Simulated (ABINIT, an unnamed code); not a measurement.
# Quasiparticle gap of AlN (P6_3/mmc) in ABINIT, part 2 of 3

How does a plane-wave GW calculation on AlN (P6_3/mmc) run from the first input to the gap?

ABINIT 10.8.3.22 (patched build); LDA and many-body steps on it, plane waves. Known limits of the many-body steps: not at the basis limit; coarse k mesh.

So far. Step 2 (Ground state): The gap is direct, at Γ.

## 3. Bands along the symmetry lines

Level of this step: DFT, LDA, plane waves, norm-conserving pseudopotentials (ABINIT).

The cheap functional maps the bands first; the places of the edges decide which points the dearer methods must see.

Input file run.abi:

```
acell 3*1.0 Angstrom
rprim 
  3.312115741816 -0.000000000004 0.000000000000
  -1.656057870905 2.868376372688 0.000000000000
  0.000000000000 0.000000000000 4.187563000000
ntypat 2
znucl 13 7
natom 4
typat 1 1 2 2
xred 
  0.333333333333 0.666666666667 0.750000000000
  0.666666666667 0.333333333333 0.250000000000
  0.333333333333 0.666666666667 0.250000000000
  0.666666666667 0.333333333333 0.750000000000
pp_dirpath "pseudos"
pseudos "Al.upf, N.upf"
ecut 36
iscf -2
irdden 1
kptopt 0
nkpt 75
kpt 
  0.00000000 0.00000000 0.00000000
  0.06250000 0.00000000 0.00000000
  0.12500000 0.00000000 0.00000000
  0.18750000 0.00000000 0.00000000
  0.25000000 0.00000000 0.00000000
  0.31250000 0.00000000 0.00000000
  0.37500000 0.00000000 0.00000000
  0.43750000 0.00000000 0.00000000
  0.50000000 0.00000000 0.00000000
  0.47916667 0.04166667 0.00000000
  0.45833333 0.08333333 0.00000000
  0.43750000 0.12500000 0.00000000
  0.41666666 0.16666666 0.00000000
  0.39583333 0.20833333 0.00000000
  0.37500000 0.25000000 0.00000000
  0.35416666 0.29166666 0.00000000
  0.33333333 0.33333333 0.00000000
  0.29166666 0.29166666 0.00000000
  0.25000000 0.25000000 0.00000000
  0.20833333 0.20833333 0.00000000
  0.16666666 0.16666666 0.00000000
  0.12500000 0.12500000 0.00000000
  0.08333333 0.08333333 0.00000000
  0.04166667 0.04166667 0.00000000
  0.00000000 0.00000000 0.00000000
  0.00000000 0.00000000 0.06250000
  0.00000000 0.00000000 0.12500000
  0.00000000 0.00000000 0.18750000
  0.00000000 0.00000000 0.25000000
  0.00000000 0.00000000 0.31250000
  0.00000000 0.00000000 0.37500000
  0.00000000 0.00000000 0.43750000
  0.00000000 0.00000000 0.50000000
  0.06250000 0.00000000 0.50000000
  0.12500000 0.00000000 0.50000000
  0.18750000 0.00000000 0.50000000
  0.25000000 0.00000000 0.50000000
  0.31250000 0.00000000 0.50000000
  0.37500000 0.00000000 0.50000000
  0.43750000 0.00000000 0.50000000
  0.50000000 0.00000000 0.50000000
  0.47916667 0.04166667 0.50000000
  0.45833333 0.08333333 0.50000000
  0.43750000 0.12500000 0.50000000
  0.41666666 0.16666666 0.50000000
  0.39583333 0.20833333 0.50000000
  0.37500000 0.25000000 0.50000000
  0.35416666 0.29166666 0.50000000
  0.33333333 0.33333333 0.50000000
  0.29166666 0.29166666 0.50000000
  0.25000000 0.25000000 0.50000000
  0.20833333 0.20833333 0.50000000
  0.16666666 0.16666666 0.50000000
  0.12500000 0.12500000 0.50000000
  0.08333333 0.08333333 0.50000000
  0.04166667 0.04166667 0.50000000
  0.00000000 0.00000000 0.50000000
  0.50000000 0.00000000 0.50000000
  0.50000000 0.00000000 0.43750000
  0.50000000 0.00000000 0.37500000
  0.50000000 0.00000000 0.31250000
  0.50000000 0.00000000 0.25000000
  0.50000000 0.00000000 0.18750000
  0.50000000 0.00000000 0.12500000
  0.50000000 0.00000000 0.06250000
  0.50000000 0.00000000 0.00000000
  0.33333333 0.33333333 0.50000000
  0.33333333 0.33333333 0.43750000
  0.33333333 0.33333333 0.37500000
  0.33333333 0.33333333 0.31250000
  0.33333333 0.33333333 0.25000000
  0.33333333 0.33333333 0.18750000
  0.33333333 0.33333333 0.12500000
  0.33333333 0.33333333 0.06250000
  0.33333333 0.33333333 0.00000000
istwfk *1
nband 15
nbdbuf 2
tolwfr 1e-08
nstep 40
prtwf 0
prtvol 0
indata_prefix "in"
outdata_prefix "out"
tmpdata_prefix "tmp"
```

Command:

```bash
abinit run.abi > log
```

Numbers of over 12 decimals in the logs are rounded to 6 here.

The program printed:

```text
.Version 10.8.3.22 of ABINIT. v10.8.2 released Aug 2026.

 Symmetries : space group P6_3/m m c (#194); Bravais hP (primitive hexag.)
[... echo of the input left out ...]
== DATASET  1 ==================================================================
-   mpi_nproc: 1, omp_nthreads: -1 (-1 if OMP is not activated)

--- !DatasetInfo
iteration_state: {dtset: 1, }
dimensions: {natom: 4, nkpt: 75, mband: 15, nsppol: 1, nspinor: 1, nspden: 1, mpw: 2805, }
cutoff_energies: {ecut:  36.0, pawecutdg:  -1.0, }
electrons: {nelect:   1.60000000E+01, charge:   0.00000000E+00, occopt:   1.00000000E+00, tsmear:   1.00000000E-02, }

 Real(R)+Recip(G) space primitive vectors, cartesian coordinates (Bohr,Bohr^-1):
 R(1)=  6.2589916  0.0000000  0.0000000  G(1)=  0.1597701  0.0922433  0.0000000
 R(2)= -3.1294958  5.4204458  0.0000000  G(2)=  0.0000000  0.1844867  0.0000000
 R(3)=  0.0000000  0.0000000  7.9133472  G(3)=  0.0000000  0.0000000  0.1263688
 Unit cell volume ucvol=  2.6847237E+02 bohr^3
 Angles (23,13,12)=  9.00000000E+01  9.00000000E+01  1.20000000E+02 degrees

 getcut: wavevector=  0.0000  0.0000  0.0000  ngfft=  36  36  45
         ecut(hartree)=     36.000   => boxcut(ratio)=   2.05862

--- Pseudopotential description ------------------------------------------------
- Al Generated using ONCVPSP code by D. R. Hamann
- 13.00000   3.00000  180309                  znucl, zion, pspdat
12 -1012 2 -1 1854                            pspcod,pspxc,lmax,lloc,mmax
     nproj     2     2     2
  pspatm : epsatm=    0.57439143
         --- l  ekb(1:nproj) -->
             0    5.725870    0.726131
             1    6.190420    0.914022
             2   -4.229503   -0.925599
 pspatm: atomic psp has been read  and splines computed

- N Generated using ONCVPSP code by D. R. Hamann
-  7.00000   5.00000  180309                  znucl, zion, pspdat
12 -1012 1 -1 1058                            pspcod,pspxc,lmax,lloc,mmax
     nproj     2     2     0
  pspatm : epsatm=    5.30777321
         --- l  ekb(1:nproj) -->
[...]
pspatm: atomic psp has been read  and splines computed

--------------------------------------------------------------------------------

================================================================================
 prteigrs : about to open file out_EIG
 Non-SCF case, kpt    1 (  0.00000  0.00000  0.00000), residuals and eigenvalues=
  3.10E-09  5.30E-09  5.20E-09  2.03E-09  5.71E-09  5.97E-09  9.35E-09  3.14E-09
  7.81E-09  7.81E-09  1.41E-09  4.52E-09  6.11E-09  2.07E-05  3.53E-04
 -3.3554E-01 -1.9833E-01  2.1603E-02  1.5479E-01  1.5479E-01  2.1596E-01
  2.1596E-01  2.7484E-01  3.9603E-01  4.3142E-01  5.7190E-01  5.7190E-01
[...]
Non-SCF case, kpt    2 (  0.06250  0.00000  0.00000), residuals and eigenvalues=
  8.25E-09  2.47E-09  1.91E-09  3.40E-09  3.54E-09  3.34E-09  5.76E-09  5.25E-09
[...]
Non-SCF case, kpt   74 (  0.33333  0.33333  0.06250), residuals and eigenvalues=
[...]
Non-SCF case, kpt   75 (  0.33333  0.33333  0.00000), residuals and eigenvalues=
[...]
-2.3984E-01 -2.3984E-01  2.7583E-02  1.0839E-01  1.0839E-01  1.3657E-01
  1.3657E-01  1.8141E-01  4.6324E-01  4.9807E-01  5.9167E-01  5.9167E-01
[...]
--- !ResultsGS
iteration_state: {dtset: 1, }
comment   : Summary of ground state results
lattice_vectors:
- [  6.2589916,  -0.0000000,   0.0000000, ]
- [ -3.1294958,   5.4204458,   0.0000000, ]
- [  0.0000000,   0.0000000,   7.9133472, ]
lattice_lengths: [   6.25899,    6.25899,    7.91335, ]
lattice_angles: [ 90.000,  90.000, 120.000, ] # degrees, (23, 13, 12)
lattice_volume:   2.6847237E+02
convergence: {deltae:  0.000E+00, res2:  0.000E+00, residm:  9.997E-09, diffor:  0.000E+00, }
etotal    :  -2.56715052E+01
entropy   :   0.00000000E+00
fermie    :   2.74842722E-01
cartesian_stress_tensor: null
pressure_GPa: null
xred      :
- [  3.3333E-01,   6.6667E-01,   7.5000E-01, Al]
- [  6.6667E-01,   3.3333E-01,   2.5000E-01, Al]
- [  3.3333E-01,   6.6667E-01,   2.5000E-01,  N]
- [  6.6667E-01,   3.3333E-01,   7.5000E-01,  N]
cartesian_forces: null
force_length_stats: {min: null, max: null, mean: null, }

 Integrated electronic density in atomic spheres:
 ------------------------------------------------
 Atom  Sphere_radius  Integrated_density
[...]
================================================================================

 ----iterations are completed or convergence reached----

 Mean square residual over all n,k,spin=   52.450E-10; max=  99.965E-10
 reduced coordinates (array xred) for    4 atoms
[...]
0.333333333333      0.666666666667      0.250000000000
       0.666666666667      0.333333333333      0.750000000000

 cartesian coordinates (angstrom) at end:
    1      2e-12     1.912251     3.140672
    2      1.656058     0.956125     1.046891
    3      2e-12     1.912251     1.046891
    4      1.656058     0.956125     3.140672
 length scales=  1.889726125908  1.889726125908  1.889726125908 bohr
              =  1.000000000000  1.000000000000  1.000000000000 angstroms
 prteigrs : about to open file out_EIG
 Eigenvalues (hartree) for nkpt=  75  k points:
 kpt#   1, nband= 15, wtk=  1.00000, kpt=  0.0000  0.0000  0.0000 (reduced coord)
[...]
kpt#   2, nband= 15, wtk=  1.00000, kpt=  0.0625  0.0000  0.0000 (reduced coord)
[...]
kpt#   3, nband= 15, wtk=  1.00000, kpt=  0.1250  0.0000  0.0000 (reduced coord)
[...]
kpt#  74, nband= 15, wtk=  1.00000, kpt=  0.3333  0.3333  0.0625 (reduced coord)
  -0.23955   -0.23955    0.02852    0.09800    0.09800    0.14768    0.14768    0.17862
   0.46661    0.49866    0.59172    0.59172    0.68049    0.69609    0.69609
 kpt#  75, nband= 15, wtk=  1.00000, kpt=  0.3333  0.3333  0.0000 (reduced coord)
  -0.23984   -0.23984    0.02758    0.10839    0.10839    0.13657    0.13657    0.18141
   0.46324    0.49807    0.59167    0.59167    0.68043    0.70901    0.71080

== END DATASET(S) ==============================================================
================================================================================

 -outvars: echo values of variables after computation  --------
            nband          15
             nkpt          75
          spgroup         194
 [... the other variables as echoed above ...]

 Calculation completed.
```

Numbers from this step:

```
gap                        : 3.298 eV
k of the valence top       : 0, 0, 0
k of the conduction bottom : 0, 0, 0
least direct gap           : 3.298 eV
```

The gap is 3.298 eV, as in the run before at this level.

The electronic bands at the labelled points (eV, zero at the top of the highest filled band; v1 is the highest filled band, c1 the lowest empty one):

```csv
point,v4,v3,v2,v1,c1,c2,c3,c4
Γ,-3.27,-1.60,-1.60,0.00,3.30,4.26,8.08,8.08
M,-4.49,-4.32,-2.89,-1.46,3.74,7.01,7.12,9.15
K,-4.53,-3.76,-3.76,-2.54,5.13,6.07,8.62,8.62
Γ,-3.27,-1.60,-1.60,0.00,3.30,4.26,8.08,8.08
A,-2.47,-2.47,-2.47,-2.47,5.59,5.59,8.29,8.29
L,-3.25,-3.25,-1.74,-1.74,4.98,4.98,9.13,9.13
H,-5.16,-5.16,-0.81,-0.81,6.77,6.77,7.96,7.96
A,-2.47,-2.47,-2.47,-2.47,5.59,5.59,8.29,8.29
jump to L,-3.25,-3.25,-1.74,-1.74,4.98,4.98,9.13,9.13
M,-4.49,-4.32,-2.89,-1.46,3.74,7.01,7.12,9.15
jump to H,-5.16,-5.16,-0.81,-0.81,6.77,6.77,7.96,7.96
K,-4.53,-3.76,-3.76,-2.54,5.13,6.07,8.62,8.62
```

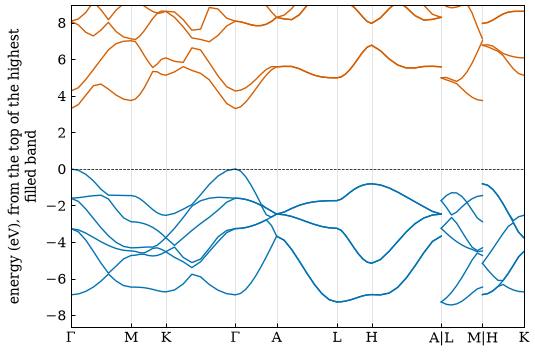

Electronic bands along the path; lines of filled and empty bands in two colours.

## 4. Empty states on the mesh, 3×3×2 mesh, 31 bands

The sums over transitions need many empty states on a uniform mesh; this step solves for them.

Input file run.abi:

```
acell 3*1.0 Angstrom
rprim 
  3.312115741816 -0.000000000004 0.000000000000
  -1.656057870905 2.868376372688 0.000000000000
  0.000000000000 0.000000000000 4.187563000000
ntypat 2
znucl 13 7
natom 4
typat 1 1 2 2
xred 
  0.333333333333 0.666666666667 0.750000000000
  0.666666666667 0.333333333333 0.250000000000
  0.333333333333 0.666666666667 0.250000000000
  0.666666666667 0.333333333333 0.750000000000
pp_dirpath "pseudos"
pseudos "Al.upf, N.upf"
ecut 36
ngkpt 3 3 2
nshiftk 1
shiftk 0 0 0
kptopt 1
chksymbreak 0
iscf -2
irdden 1
istwfk *1
nband 31
nbdbuf 4
tolwfr 1e-09
nstep 60
prtvol 0
indata_prefix "in"
outdata_prefix "out"
tmpdata_prefix "tmp"
```

Command:

```bash
abinit run.abi > log
```

The program printed:

```text
.Version 10.8.3.22 of ABINIT. v10.8.2 released Aug 2026.

 Symmetries : space group P6_3/m m c (#194); Bravais hP (primitive hexag.)
[... echo of the input left out ...]
== DATASET  1 ==================================================================
-   mpi_nproc: 1, omp_nthreads: -1 (-1 if OMP is not activated)

--- !DatasetInfo
iteration_state: {dtset: 1, }
dimensions: {natom: 4, nkpt: 6, mband: 31, nsppol: 1, nspinor: 1, nspden: 1, mpw: 2794, }
cutoff_energies: {ecut:  36.0, pawecutdg:  -1.0, }
electrons: {nelect:   1.60000000E+01, charge:   0.00000000E+00, occopt:   1.00000000E+00, tsmear:   1.00000000E-02, }

 Real(R)+Recip(G) space primitive vectors, cartesian coordinates (Bohr,Bohr^-1):
 R(1)=  6.2589916  0.0000000  0.0000000  G(1)=  0.1597701  0.0922433  0.0000000
 R(2)= -3.1294958  5.4204458  0.0000000  G(2)=  0.0000000  0.1844867  0.0000000
 R(3)=  0.0000000  0.0000000  7.9133472  G(3)=  0.0000000  0.0000000  0.1263688
 Unit cell volume ucvol=  2.6847237E+02 bohr^3
 Angles (23,13,12)=  9.00000000E+01  9.00000000E+01  1.20000000E+02 degrees

 getcut: wavevector=  0.0000  0.0000  0.0000  ngfft=  36  36  45
         ecut(hartree)=     36.000   => boxcut(ratio)=   2.05862

--- Pseudopotential description ------------------------------------------------
- Al Generated using ONCVPSP code by D. R. Hamann
- 13.00000   3.00000  180309                  znucl, zion, pspdat
12 -1012 2 -1 1854                            pspcod,pspxc,lmax,lloc,mmax
     nproj     2     2     2
  pspatm : epsatm=    0.57439143
         --- l  ekb(1:nproj) -->
             0    5.725870    0.726131
             1    6.190420    0.914022
             2   -4.229503   -0.925599
 pspatm: atomic psp has been read  and splines computed

- N Generated using ONCVPSP code by D. R. Hamann
-  7.00000   5.00000  180309                  znucl, zion, pspdat
12 -1012 1 -1 1058                            pspcod,pspxc,lmax,lloc,mmax
     nproj     2     2     0
  pspatm : epsatm=    5.30777321
         --- l  ekb(1:nproj) -->
[...]
pspatm: atomic psp has been read  and splines computed

--------------------------------------------------------------------------------

================================================================================
 prteigrs : about to open file out_EIG
 Non-SCF case, kpt    1 (  0.00000  0.00000  0.00000), residuals and eigenvalues=
  4.87E-10  3.05E-10  3.27E-10  1.99E-10  8.69E-10  3.05E-10  5.32E-10  5.50E-10
  2.28E-10  8.28E-11  1.96E-10  4.76E-10  2.70E-10  8.66E-10  3.05E-10  1.34E-10
  3.93E-10  6.75E-10  1.90E-10  6.09E-10  2.07E-10  6.95E-10  4.20E-10  5.20E-10
  3.72E-10  7.96E-10  2.04E-10  8.35E-10  4.21E-08  2.98E-06  1.20E-06
 -3.3554E-01 -1.9833E-01  2.1603E-02  1.5479E-01  1.5479E-01  2.1596E-01
  2.1596E-01  2.7484E-01  3.9603E-01  4.3142E-01  5.7190E-01  5.7190E-01
  6.8118E-01  6.8118E-01  7.0279E-01  7.1188E-01  7.1188E-01  7.4011E-01
  8.6446E-01  8.6446E-01  9.0598E-01  9.4189E-01  1.0929E+00  1.0946E+00
  1.1681E+00  1.1681E+00  1.2553E+00  1.2553E+00  1.4380E+00  1.4380E+00
  1.4520E+00
 prteigrs : prtvol=0 or 1, do not print more k-points.

--- !ResultsGS
iteration_state: {dtset: 1, }
comment   : Summary of ground state results
lattice_vectors:
- [  6.2589916,  -0.0000000,   0.0000000, ]
- [ -3.1294958,   5.4204458,   0.0000000, ]
- [  0.0000000,   0.0000000,   7.9133472, ]
lattice_lengths: [   6.25899,    6.25899,    7.91335, ]
lattice_angles: [ 90.000,  90.000, 120.000, ] # degrees, (23, 13, 12)
lattice_volume:   2.6847237E+02
convergence: {deltae:  0.000E+00, res2:  0.000E+00, residm:  9.675E-10, diffor:  0.000E+00, }
etotal    :  -2.56715052E+01
entropy   :   0.00000000E+00
fermie    :   2.74842722E-01
cartesian_stress_tensor: null
pressure_GPa: null
xred      :
- [  3.3333E-01,   6.6667E-01,   7.5000E-01, Al]
- [  6.6667E-01,   3.3333E-01,   2.5000E-01, Al]
- [  3.3333E-01,   6.6667E-01,   2.5000E-01,  N]
- [  6.6667E-01,   3.3333E-01,   7.5000E-01,  N]
cartesian_forces: null
force_length_stats: {min: null, max: null, mean: null, }

 Integrated electronic density in atomic spheres:
 ------------------------------------------------
 Atom  Sphere_radius  Integrated_density
[...]
================================================================================

 ----iterations are completed or convergence reached----

 Mean square residual over all n,k,spin=   41.087E-11; max=  96.749E-11
 reduced coordinates (array xred) for    4 atoms
[...]
0.333333333333      0.666666666667      0.250000000000
       0.666666666667      0.333333333333      0.750000000000

 cartesian coordinates (angstrom) at end:
    1      2e-12     1.912251     3.140672
    2      1.656058     0.956125     1.046891
    3      2e-12     1.912251     1.046891
    4      1.656058     0.956125     3.140672
 length scales=  1.889726125908  1.889726125908  1.889726125908 bohr
              =  1.000000000000  1.000000000000  1.000000000000 angstroms
 prteigrs : about to open file out_EIG
 Eigenvalues (hartree) for nkpt=   6  k points:
 kpt#   1, nband= 31, wtk=  0.05556, kpt=  0.0000  0.0000  0.0000 (reduced coord)
  -0.33554   -0.19833    0.02160    0.15479    0.15479    0.21596    0.21596    0.27484
   0.39603    0.43142    0.57190    0.57190    0.68118    0.68118    0.70279    0.71188
   0.71188    0.74011    0.86446    0.86446    0.90598    0.94189    1.09291    1.09464
   1.16813    1.16813    1.25532    1.25532    1.43800    1.43800    1.45198
 prteigrs : prtvol=0 or 1, do not print more k-points.

== END DATASET(S) ==============================================================
================================================================================

 -outvars: echo values of variables after computation  --------
            nband          31
             nkpt           6
          spgroup         194
 [... the other variables as echoed above ...]

 Calculation completed.
```

This step gave:

| Item | Value |
| --- | --- |
| gap | 3.298 eV |
| k of the valence top | 0, 0, 0 |
| k of the conduction bottom | 0, 0, 0 |
| least direct gap | 3.298 eV |
| k points computed | 6 |
| lowest point of the top converged band, above the valence top | 25.79 eV |

On this mesh the gap is 3.298 eV.

(Part 2 of 3 ends here.)

[Paths, hosts, dates, memory and timing lines, banners, echoed tables and standing remarks are left out of the program output.]

[Logs are printed without paths, hosts, clocks, repeated set-up lines and the standing remarks that a program may print on its own settings, such as how far it seeks lower states.]

[Runs of the session that timed out or met a known fault of the program may be left out.]

[Hosts, paths, dates, database ids (printed as entryN), source tags and the programs' standing remarks are cut or masked in the printed files.]

[G0W0 gaps are taken among the corrected bands and points alone; a level outside them can change the order at an edge.]

[Where the unnamed code stands beside ABINIT at settings called matched, ABINIT's density can come from a denser mesh and the files from another edition; pairs whose starting gaps differed by over 0.03 eV were left out, so agreement reads better than it is.]
